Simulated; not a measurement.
## C$_{2}$H$_{8}$Sn: geometry relaxation

System: C$_{2}$H$_{8}$Sn.
Method: RKS PBE0-D4/def2-SVP.

The input holds or restrains some coordinates. Figures and captions count atoms from 1; the log counts them from 0 in places.

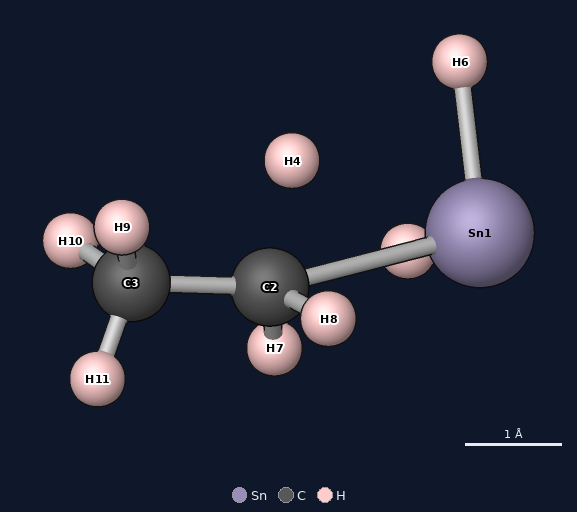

Figure 1. The structure as given in the input (ball-and-stick view, seen at a tilt; atoms are numbered from 1 in the order of the input). Sticks mark near contacts. Bond lengths as drawn: C–C 1.53 Å, C–H 1.08 to 1.09 Å, C–Sn 2.51 Å and H–Sn 1.81 to 1.82 Å.

Input:
```yaml
crystal:
  periodic: [false, false, false]
  atoms:
    - {symbol: Sn, position_ang: [-1.661100, 0.841700, 1.479000]}
    - {symbol: C, position_ang: [0.352800, 0.277500, 0.083500]}
    - {symbol: C, position_ang: [1.331300, -0.429300, -0.850000]}
    - {symbol: H, position_ang: [-0.469100, -0.765400, 0.464500]}
    - {symbol: H, position_ang: [-2.653600, 0.991500, -0.024100]}
    - {symbol: H, position_ang: [-2.372300, -0.820800, 1.678200]}
    - {symbol: H, position_ang: [-0.174900, 1.024100, -0.494000]}
    - {symbol: H, position_ang: [0.909500, 0.679000, 0.920400]}
    - {symbol: H, position_ang: [1.936900, -1.150300, -0.307000]}
    - {symbol: H, position_ang: [0.803300, -0.950200, -1.643500]}
    - {symbol: H, position_ang: [1.997000, 0.302100, -1.307000]}
basis:
  gaussian: {orbitals: def2-SVP}
hamiltonian: {xc: pbe0, dispersion: d4}
relax: {f_tol: 0.04, max_steps: 150, escape_saddle: false, constraints: [{distance: [1, 3]}, {distance: [0, 1]}, {distance: [0, 3]}]}
```

Run on 4 threads of AMD EPYC, 23 GiB of memory available, shared host.

Run as:
```bash
dft run in.yaml --threads 4 --pin off --events-out ev --progress --plain --max-ram 9574MiB
```

What the program printed:
```
Functional definition: PBE0
  name "PBE0"
  cite "Adamo & Barone, J. Chem. Phys. 110, 6158 (1999) doi:10.1063/1.478522"
  cite "Perdew, Burke & Ernzerhof, Phys. Rev. Lett. 77, 3865 (1996) doi:10.1103/PhysRevLett.77.3865"
  parent pbe
  parameter a = 0.25
  parameter kappa = 0.804
  parameter beta = 0.06672455060314922
  exchange = (1 - a)*pbe_x(kappa = kappa, mu = beta*pi^2/3) + a*exact_x
  correlation = pbe_c(beta = beta)
1144 factors; integrals over basis functions are off by at most 2.5e-4 eV
mean field evaluation 1: about -8024.8530 eV, gradient 4.2e1 eV
mean field evaluation 2: about -8022.3655 eV, gradient 5.1e1 eV
mean field evaluation 4: about -8029.4528 eV, gradient 1.6e0 eV
mean field evaluation 8: about -8029.4818 eV, gradient 6.9e-2 eV
mean field evaluation 16: about -8029.4818 eV, gradient 2.7e-5 eV
mean field -8029.48180090 eV, -295.0780136047 hartree, gradient 2.7e-5 eV, S^2 0.000000; 0 other end points of the search recorded, 0 dependent functions left out
the calculation of the forces begins
reference -8029.48183111 eV, -295.0780147149 hartree; 21, 21 occupied and 73, 73 virtual orbitals, 1144 factors
relax step   1: F+E_penalty+E_count = -8029.63887201 eV  Δ(F+E_penalty+E_count) = +0.000e0 eV  max|allowed force component| = 4.865e-1 eV/Å  Δτ_max = 0.0000 Å  (25 SCF iters, accepted)
  distance C 1 - H 3 held at 1.381420 Å   reaction = +3.9768e0 eV/Å
  distance Sn 0 - C 1 held at 2.514266 Å   reaction = -2.1068e0 eV/Å
  distance Sn 0 - H 3 held at 2.243400 Å   reaction = +5.3442e-1 eV/Å
these checks for a lower state are left out or cut short: starts, cluster_reference, orbital_swaps, neighbouring_geometries, increment
1144 factors; integrals over basis functions are off by at most 2.6e-4 eV
mean field -8029.52065047 eV, -295.0794413000 hartree, gradient 1.0e-5 eV, S^2 0.000000; 0 other end points of the search recorded, 0 dependent functions left out
the calculation of the forces begins
reference -8029.52068059 eV, -295.0794424072 hartree; 21, 21 occupied and 73, 73 virtual orbitals, 1144 factors
relax step   2: F+E_penalty+E_count = -8029.67853380 eV  Δ(F+E_penalty+E_count) = -3.966e-2 eV  max|allowed force component| = 2.088e-1 eV/Å  Δτ_max = 0.1942 Å  (28 SCF iters, accepted)
  distance C 1 - H 3 held at 1.381420 Å   reaction = +3.8484e0 eV/Å
  distance Sn 0 - C 1 held at 2.514266 Å   reaction = -1.7332e0 eV/Å
  distance Sn 0 - H 3 held at 2.243400 Å   reaction = +3.4900e-1 eV/Å
these checks for a lower state are left out or cut short: starts, cluster_reference, orbital_swaps, neighbouring_geometries, increment
1144 factors; integrals over basis functions are off by at most 2.6e-4 eV
mean field -8029.53807434 eV, -295.0800816155 hartree, gradient 9.4e-6 eV, S^2 0.000000; 0 other end points of the search recorded, 0 dependent functions left out
the calculation of the forces begins
reference -8029.53810440 eV, -295.0800827204 hartree; 21, 21 occupied and 73, 73 virtual orbitals, 1144 factors
relax step   3: F+E_penalty+E_count = -8029.69591623 eV  Δ(F+E_penalty+E_count) = -1.738e-2 eV  max|allowed force component| = 8.482e-2 eV/Å  Δτ_max = 0.0654 Å  (28 SCF iters, accepted)
  distance C 1 - H 3 held at 1.381420 Å   reaction = +3.8031e0 eV/Å
  distance Sn 0 - C 1 held at 2.514266 Å   reaction = -1.7677e0 eV/Å
  distance Sn 0 - H 3 held at 2.243400 Å   reaction = +4.2977e-1 eV/Å
these checks for a lower state are left out or cut short: starts, cluster_reference, orbital_swaps, neighbouring_geometries, increment
1144 factors; integrals over basis functions are off by at most 2.6e-4 eV
mean field evaluation 32: about -8029.5217 eV, gradient 3.8e-2 eV
mean field -8029.54108754 eV, -295.0801923486 hartree, gradient 1.0e-5 eV, S^2 0.000000; 0 other end points of the search recorded, 0 dependent functions left out
the calculation of the forces begins
reference -8029.54111744 eV, -295.0801934475 hartree; 21, 21 occupied and 73, 73 virtual orbitals, 1144 factors
relax step   4: F+E_penalty+E_count = -8029.69897862 eV  Δ(F+E_penalty+E_count) = -3.062e-3 eV  max|allowed force component| = 1.656e-1 eV/Å  Δτ_max = 0.1054 Å  (28 SCF iters, accepted)
  distance C 1 - H 3 held at 1.381420 Å   reaction = +3.7603e0 eV/Å
  distance Sn 0 - C 1 held at 2.514266 Å   reaction = -1.7819e0 eV/Å
  distance Sn 0 - H 3 held at 2.243400 Å   reaction = +3.9867e-1 eV/Å
these checks for a lower state are left out or cut short: starts, cluster_reference, orbital_swaps, neighbouring_geometries, increment
1144 factors; integrals over basis functions are off by at most 2.6e-4 eV
mean field -8029.54437010 eV, -295.0803129806 hartree, gradient 1.7e-5 eV, S^2 0.000000; 0 other end points of the search recorded, 0 dependent functions left out
the calculation of the forces begins
reference -8029.54439988 eV, -295.0803140748 hartree; 21, 21 occupied and 73, 73 virtual orbitals, 1144 factors
relax step   5: F+E_penalty+E_count = -8029.70321488 eV  Δ(F+E_penalty+E_count) = -4.236e-3 eV  max|allowed force component| = 1.367e-1 eV/Å  Δτ_max = 0.1807 Å  (27 SCF iters, accepted)
  distance C 1 - H 3 held at 1.381420 Å   reaction = +3.7325e0 eV/Å
  distance Sn 0 - C 1 held at 2.514266 Å   reaction = -1.8264e0 eV/Å
  distance Sn 0 - H 3 held at 2.243400 Å   reaction = +5.9603e-1 eV/Å
these checks for a lower state are left out or cut short: starts, cluster_reference, orbital_swaps, neighbouring_geometries, increment
1144 factors; integrals over basis functions are off by at most 2.6e-4 eV
mean field -8029.54895127 eV, -295.0804813354 hartree, gradient 1.0e-5 eV, S^2 0.000000; 0 other end points of the search recorded, 0 dependent functions left out
the calculation of the forces begins
reference -8029.54898117 eV, -295.0804824344 hartree; 21, 21 occupied and 73, 73 virtual orbitals, 1144 factors
relax step   6: F+E_penalty+E_count = -8029.70740435 eV  Δ(F+E_penalty+E_count) = -4.189e-3 eV  max|allowed force component| = 3.807e-2 eV/Å  Δτ_max = 0.0809 Å  (28 SCF iters, accepted)
  distance C 1 - H 3 held at 1.381420 Å   reaction = +3.7719e0 eV/Å
  distance Sn 0 - C 1 held at 2.514266 Å   reaction = -1.7421e0 eV/Å
  distance Sn 0 - H 3 held at 2.243400 Å   reaction = +4.8670e-1 eV/Å
1144 factors; integrals over basis functions are off by at most 2.6e-4 eV
mean field evaluation 64: about -8029.5490 eV, gradient 2.8e-3 eV
```

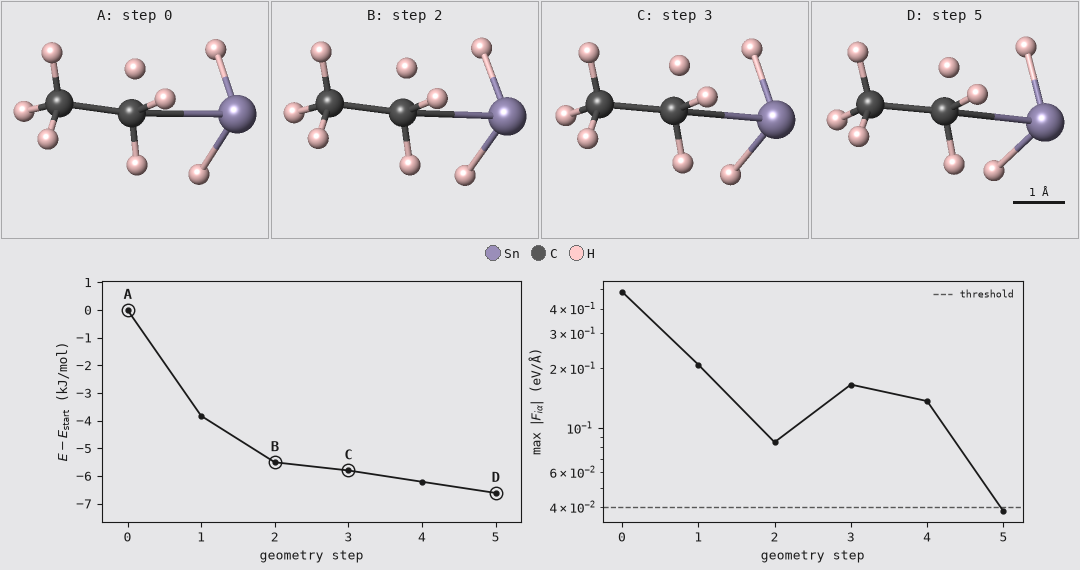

Figure 2. Frames of the restrained relaxation (ball-and-stick view, seen at a tilt) above the curves, on which the letters mark them (the first geometry is step 0 here and step 1 in the log).

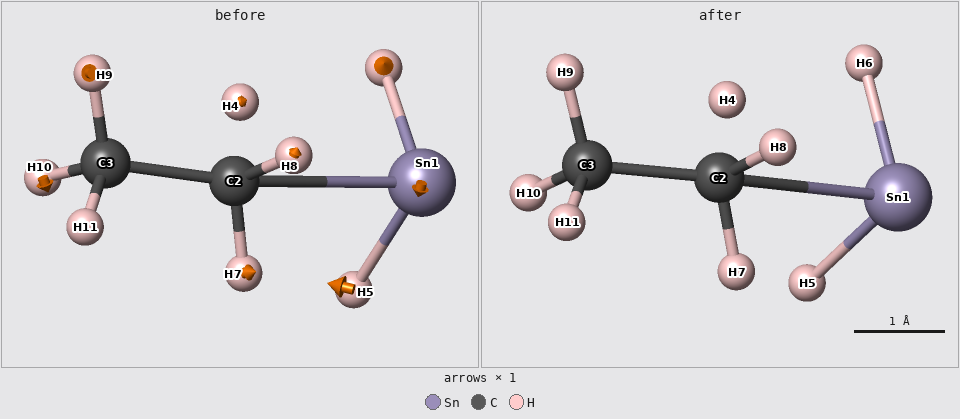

Figure 3. Before (left) and after (right) the restrained relaxation, at one scale (ball-and-stick view, seen at a tilt). The orange arrows give the displacements, at true length. The largest move after the best rigid fit is that of H5, 0.31 Å. By element the largest moves are H 0.31 Å, Sn 0.19 Å, C 0.08 Å. Distances before and after: Sn1–H6 1.819 → 1.794 Å, Sn1–H5 1.807 → 1.783 Å, C2–H7 1.081 → 1.098 Å, C3–H10 1.086 → 1.100 Å. Among the angles that change: Sn1–C2–H7 75.6° → 68.6°, C2–Sn1–H6 99.7° → 93.6°, Sn1–C2–C3 163.2° → 157.4°. The energy falls by 6.61 kJ/mol in 5 geometry steps. Largest force component: 0.49 eV/Å at the start, 0.038 eV/Å at the end. (Atoms are counted from 1 in the order of the input.)

```
mean field -8029.54895127 eV, -295.0804813354 hartree, gradient 1.0e-5 eV, S^2 0.000000; 1 other end points of the search recorded, 0 dependent functions left out
the calculation of the forces begins
reference -8029.54898117 eV, -295.0804824344 hartree; 21, 21 occupied and 73, 73 virtual orbitals, 1144 factors
Total energy: -8029.70743426 eV, -295.0863054777 hartree
Atom 0 at    -1.754694     0.917255     1.336103 Å, force    -1.192090     0.059214     0.667518 eV/Å
Atom 1 at     0.375739     0.289723     0.157548 Å, force    -0.843166    -3.252302     0.201448 eV/Å
Atom 2 at     1.268424    -0.420036    -0.859220 Å, force     0.007457     0.004626     0.021873 eV/Å
Atom 3 at    -0.463154    -0.737397     0.544336 Å, force     2.013802     3.146799    -0.862147 eV/Å
Atom 4 at    -2.595555     0.760518    -0.228115 Å, force    -0.007441    -0.003526    -0.002653 eV/Å
Atom 5 at    -2.158415    -0.781755     1.748498 Å, force    -0.006923     0.006628    -0.004029 eV/Å
Atom 6 at    -0.135016     1.117481    -0.352836 Å, force     0.034359     0.031383    -0.025143 eV/Å
Atom 7 at     0.953833     0.644210     1.018928 Å, force    -0.009142     0.010388     0.007911 eV/Å
Atom 8 at     1.804031    -1.263382    -0.399996 Å, force     0.005637    -0.004120    -0.014646 eV/Å
Atom 9 at     0.685576    -0.807057    -1.707772 Å, force    -0.006599     0.008730     0.011463 eV/Å
Atom 10 at     2.019030     0.280339    -1.257475 Å, force     0.004105    -0.007819    -0.001595 eV/Å
Dipole moment:     0.528780    -0.017037    -0.202968 e Å
```

Trajectory as extended XYZ (Å, eV, eV/Å), 6 frames, from step=1 to step=6:
```
11
Properties=species:S:1:pos:R:3:forces:R:3 step=1 energy=-8029.63887
Sn   -1.6611    0.8417    1.4790   -1.5489  -0.0171   0.6133
C     0.3528    0.2775    0.0835   -0.6332  -3.8428  -0.0065
C     1.3313   -0.4293   -0.8500   -0.3334   0.0672   0.1887
H    -0.4691   -0.7654    0.4645    1.9903   3.1079  -0.8371
H    -2.6536    0.9915   -0.0241    0.2244   0.0358   0.1309
H    -2.3723   -0.8208    1.6782    0.2712   0.1663   0.0003
H    -0.1749    1.0241   -0.4940   -0.3894   0.4865  -0.1281
H     0.9095    0.6790    0.9204    0.0518   0.2876   0.4183
H     1.9369   -1.1503   -0.3070    0.2559  -0.3086   0.1671
H     0.8033   -0.9502   -1.6435   -0.1502  -0.2313  -0.3944
H     1.9970    0.3021   -1.3070    0.2614   0.2485  -0.1522
11
Properties=species:S:1:pos:R:3:forces:R:3 step=2 energy=-8029.67853
Sn   -1.7067    0.8612    1.4507   -1.0044   0.2254   0.9002
C     0.3238    0.2644    0.0934   -0.8347  -3.4364   0.1650
C     1.3083   -0.4358   -0.8469   -0.1561   0.1214   0.1085
H    -0.5073   -0.7684    0.4820    2.1017   3.0745  -0.9001
H    -2.5595    1.0401   -0.0927   -0.1391  -0.1344  -0.0778
H    -2.1803   -0.8489    1.6858   -0.1105  -0.0146  -0.0874
H    -0.2329    1.0232   -0.4644   -0.0013   0.1560  -0.0815
H     0.8544    0.6774    0.9543    0.0834   0.0949   0.0578
H     1.9153   -1.1734   -0.3092    0.0434  -0.0908   0.0440
H     0.7950   -0.9467   -1.6697   -0.0610  -0.0386  -0.0857
H     1.9896    0.3069   -1.2832    0.0786   0.0426  -0.0430
11
Properties=species:S:1:pos:R:3:forces:R:3 step=3 energy=-8029.69592
Sn   -1.7017    0.8640    1.4472   -1.1556   0.1279   0.7489
C     0.3433    0.2784    0.1069   -0.8062  -3.3557   0.1306
C     1.3030   -0.4361   -0.8473   -0.0680   0.0790   0.0300
H    -0.4793   -0.7601    0.4981    2.0203   3.1255  -0.8584
H    -2.5947    0.9852   -0.0894   -0.0191  -0.0330  -0.0257
H    -2.2208   -0.8387    1.6518   -0.0090  -0.0161   0.0022
H    -0.2104    1.0457   -0.4485    0.0203   0.0720  -0.0171
H     0.8941    0.6922    0.9577   -0.0025   0.0365   0.0248
H     1.9044   -1.1875   -0.3179    0.0040  -0.0359   0.0042
H     0.7680   -0.9380   -1.6652   -0.0183   0.0027  -0.0224
H     1.9939    0.2949   -1.2935    0.0342  -0.0029  -0.0169
11
Properties=species:S:1:pos:R:3:forces:R:3 step=4 energy=-8029.69898
Sn   -1.7301    0.8943    1.3856   -1.2167   0.0863   0.7853
C     0.3673    0.2687    0.1482   -0.7477  -3.2061   0.1981
C     1.2889   -0.4256   -0.8607   -0.1607  -0.0346   0.1656
H    -0.4467   -0.7603    0.5807    2.0644   3.0930  -1.0524
H    -2.6058    0.9105   -0.1629    0.0019  -0.0125  -0.0636
H    -2.2087   -0.8166    1.6498    0.0020   0.0208   0.0201
H    -0.1935    1.0541   -0.3751    0.0311   0.0649  -0.0992
H     0.9406    0.6838    0.9828    0.0238  -0.0170   0.0744
H     1.8742   -1.2141   -0.3693    0.0424  -0.0522  -0.0115
H     0.7165   -0.8868   -1.6772   -0.0123   0.0091  -0.0342
H     1.9971    0.2919   -1.3019   -0.0281   0.0483   0.0173
11
Properties=species:S:1:pos:R:3:forces:R:3 step=5 energy=-8029.70321
Sn   -1.7655    0.9014    1.3383   -1.1749   0.0304   0.5691
C     0.3788    0.3003    0.1711   -0.4678  -3.2775   0.4788
C     1.2490   -0.4212   -0.8597   -0.0275   0.0425   0.0344
H    -0.4182   -0.7386    0.6116    1.7711   3.2314  -1.0820
H    -2.5477    0.7705   -0.2612   -0.0232   0.0127   0.0337
H    -2.1819   -0.8070    1.6939    0.0049  -0.0035   0.0137
H    -0.1231    1.1363   -0.3342   -0.0924  -0.0479   0.0054
H     0.9775    0.6588    1.0185    0.0013   0.0131  -0.0412
H     1.8052   -1.2532   -0.4055   -0.0019  -0.0188   0.0065
H     0.6429   -0.8252   -1.6838    0.0025   0.0154   0.0032
H     1.9829    0.2778   -1.2890    0.0082   0.0022  -0.0215
11
Properties=species:S:1:pos:R:3:forces:R:3 step=6 energy=-8029.70740
Sn   -1.7547    0.9173    1.3361   -1.1921   0.0592   0.6675
C     0.3757    0.2897    0.1575   -0.8432  -3.2523   0.2014
C     1.2684   -0.4200   -0.8592    0.0075   0.0046   0.0219
H    -0.4632   -0.7374    0.5443    2.0138   3.1468  -0.8621
H    -2.5956    0.7605   -0.2281   -0.0074  -0.0035  -0.0027
H    -2.1584   -0.7818    1.7485   -0.0069   0.0066  -0.0040
H    -0.1350    1.1175   -0.3528    0.0344   0.0314  -0.0251
H     0.9538    0.6442    1.0189   -0.0091   0.0104   0.0079
H     1.8040   -1.2634   -0.4000    0.0056  -0.0041  -0.0146
H     0.6856   -0.8071   -1.7078   -0.0066   0.0087   0.0115
H     2.0190    0.2803   -1.2575    0.0041  -0.0078  -0.0016
```

Summary:

```json
{"quantity": "outcome", "value": "converged under the restraints of the input"}
{"quantity": "total energy", "value": "−8029.7074 eV"}
{"quantity": "mean-field energy", "value": "−8029.5490 eV"}
{"quantity": "dispersion energy", "value": "−0.1585 eV"}
{"quantity": "SCF solution under orbital rotations", "value": "stable"}
{"quantity": "largest force (length of the vector) at the end, held atoms and coordinates included", "value": "3.834 eV/Å"}
{"quantity": "dipole moment", "value": "2.72 D"}
{"quantity": "wall time", "value": "12 s (CPU time 35 s)"}
{"quantity": "peak memory", "value": "0.22 GiB"}
```
